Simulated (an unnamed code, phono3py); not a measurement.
# Lattice thermal conductivity of Si from first principles

Si, cubic, space group Fd3̄m (No. 227); a = 5.402 Å. LDA force constants from the unnamed code, conductivity by phono3py, at the computed lattice constants; third-order terms from a 3 × 3 × 3 supercell, between atoms up to 4.0 Å apart, 19 × 19 × 19 phonon wavevectors.

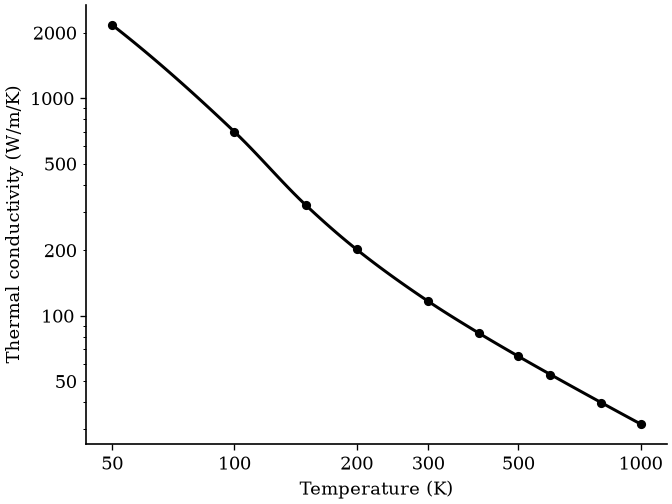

At 300 K the lattice conducts 120 W/m/K. From 300 K up the conductivity falls as T to the power −1.07, close to the 1/T that scattering between three phonons gives. Three-phonon scattering and scattering by natural isotopes are included in the relaxation-time approximation, which counts normal processes as resistive and so tends to lie low. Four-phonon processes, which would lower the values, aren't included, nor are surfaces and defects, which limit real samples at low temperature.

The crystal structure behind this run, an ordinary form of Si, was measured under non-ambient conditions.

Measured cost of the runs behind these results (LDA, Si, 2 atoms in the unit cell, third-order supercell 3×3×3, dense mesh 19×19×19), all on 8 threads of Arm Neoverse V1, shared host:

| program | run | k-mesh | cutoff | q-mesh | supercell | wall time |
| --- | --- | --- | --- | --- | --- | --- |
| unnamed code | finite-displacement phonons and thermal conductivity | 12×12×12 | 420 eV | 6×6×6 | – | 46 min |
| phono3py | three-phonon scattering from given force constants | – | – | – | 6×6×6 | 28 s |
